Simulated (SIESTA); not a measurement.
# CSO: 7 runs along one coordinate

System: CSO (3 atoms in the cell).
Method: Kohn-Sham DFT of a periodic cell, PBE, PseudoDojo 0.4 standard, converted to PSML, no spin polarisation (SIESTA 5.4.2).

The 7 runs differ only in the geometry, by an even scaling of the cell at fixed fractional positions. The structure derives from a Materials Project entry.

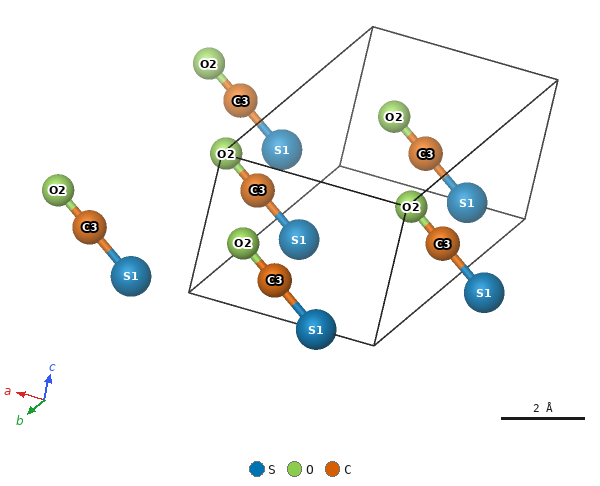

Figure 1. The structure of run 4 (ball-and-stick view of the cell 2 times as large as that of the calculation, set on its symmetry axes, repeated 2 × 1 × 1, seen at an oblique angle; atoms are numbered from 1 in the order of the input). An atom can appear more than once, as a periodic image.

**Input of run 4**
```
SystemName                      CSO
SystemLabel                     CSO
NumberOfSpecies                 3
NumberOfAtoms                   3
%block ChemicalSpeciesLabel
  1  16 S
  2   8 O
  3   6 C
%endblock ChemicalSpeciesLabel

LatticeConstant                 1.0 Ang
%block LatticeVectors
     2.6007160000    -3.6278610000     0.0000000000
     2.6007160000     3.6278610000     0.0000000000
    -0.9309900000     0.0000000000     4.1416230000
%endblock LatticeVectors
AtomicCoordinatesFormat         Fractional
%block AtomicCoordinatesAndAtomicSpecies
     0.3116820000     0.3116820000     0.9985050000  1  S
     0.7837420000     0.7837420000     0.4364290000  2  O
     0.5803870000     0.5803870000     0.2483450000  3  C
%endblock AtomicCoordinatesAndAtomicSpecies

%block kgrid.MonkhorstPack
    7   0   0  0.0
    0   7   0  0.0
    0   0   7  0.0
%endblock kgrid.MonkhorstPack
XC.Functional                   GGA
XC.Authors                      PBE
PAO.BasisSize                   DZP
PAO.EnergyShift                 0.003 Ry
Mesh.Cutoff                     800 Ry
OccupationFunction              FD
ElectronicTemperature           0.05 eV
MaxSCFIterations                120
SCF.MustConverge                false
SCF.Mixer.Method                Pulay
SCF.Mixer.Weight                0.25
SCF.Mixer.History               8
SCF.DM.Tolerance                5.0e-05
SCF.H.Tolerance                 1.0e-03 eV
WriteForces                     true
Charge.Mulliken                 end
Charge.Hirshfeld                end
Charge.Voronoi                  end
SaveRho                         true
SaveElectrostaticPotential      true
```

Command:
```bash
siesta < CSO.fdf > CSO.out 2>&1
```

Lattice vectors (Å) and fractional positions of run 4:
```
   2.600716   -3.627861    0.000000
   2.600716    3.627861    0.000000
  -0.930990    0.000000    4.141623
S   0.311682  0.311682  0.998505
O   0.783742  0.783742  0.436429
C   0.580387  0.580387  0.248345
```

Run 2 has the same physical settings and fractional positions; its lattice vectors (Å) are:
```
   2.565567   -3.578830    0.000000
   2.565567    3.578830    0.000000
  -0.918408    0.000000    4.085648
```

**Results, with one run withheld**

| run | volume per atom (Å³) | free energy per atom, from the lowest run given (meV) | pressure (GPa) | gap on the mesh (eV) |
| --- | --- | --- | --- | --- |
| 1 | 24.488 | 54.67 | 7.37 | 5.14 |
| 2 | 25.009 | ? | ? | ? |
| 3 | 25.530 | 18.18 | 3.97 | 5.02 |
| 4 | 26.051 | 7.70 | 2.50 | 4.96 |
| 5 | 26.572 | 1.78 | 1.17 | 4.90 |
| 6 | 27.093 | 0.00 | −0.05 | 4.85 |
| 7 | 27.614 | 1.98 | −1.16 | 4.79 |

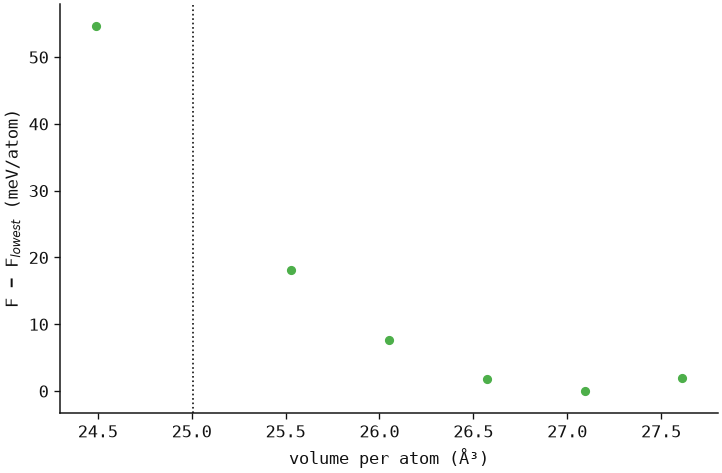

Figure 2. Free energy per atom of the runs given; the dotted line marks run 2.

What should run 2 give?

A cubic polynomial in V^(−2/3) (the Birch–Murnaghan form), fitted to the 6 runs given, misses them by under 0.01 meV per atom. With x = V^(−2/3) − 0.11339 Å⁻², it reads F = 5.6932 + 4606.2 x + 9.2986e+05 x² − 3.7443e+05 x³ (meV per atom). At run 2 it gives 33.66 meV per atom, and the run itself gives 33.67. The slope of the fit gives a pressure −dF/dV of 5.58 GPa there, and the run prints 5.59 GPa. The fit has its minimum at 27.071 Å³ per atom, where V d²F/dV² gives 60.4 GPa. Cell shape and fractional positions are held, so this is the stiffness under even scaling; the relaxed bulk modulus wasn't computed and can be far lower in a crystal of layers, chains or molecules like this one. The gap on the mesh goes, without turning, from 5.14 eV in run 1 to 4.79 eV in run 7; run 2 has 5.08 eV. These are gaps of this functional on this mesh, which can miss the band edges; they aren't the measured gap.

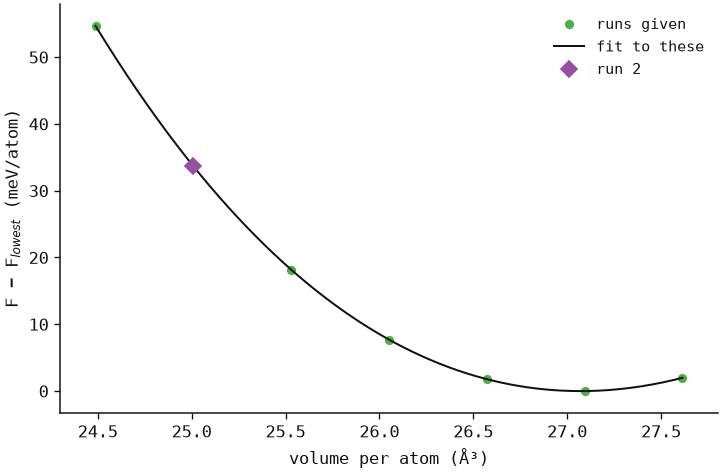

Figure 3. The fit and the withheld run.

**Some lines of the output (run 2)**
```
[...]
outcell: Cell volume (Ang**3)        :     75.0266
stepf: Fermi-Dirac step function
siesta: Etot    =      -911.329838
siesta: FreeEng =      -911.329838
        iscf     Eharris(eV)        E_KS(eV)     FreeEng(eV)     dDmax    Ef(eV) dHmax(eV)
siesta: E_KS(eV) =             -912.4362
siesta: E_KS - E_eggbox =      -912.4362
siesta: Etot    =      -912.436232
siesta: FreeEng =      -912.436232
siesta:         Fermi =      -4.708442
siesta: Cell volume =         75.026616 Ang**3
    Orbital volume contribution        =           1.452248 eV
```

Notes: Points of doubt noted for this run: mulliken charges of long orbitals. With a small basis of atomic orbitals these values can differ much from converged plane-wave results.

Time and hardware: 7 timed runs behind this (PBE single point; inputs of 3 atoms) took 22 to 25 s of wall time each (median 24 s), on one thread of Arm Neoverse V1. Launch command of the longest: `siesta CSO.fdf > CSO.out 2>&1`. The hosts were shared with other jobs, which can slow a run.
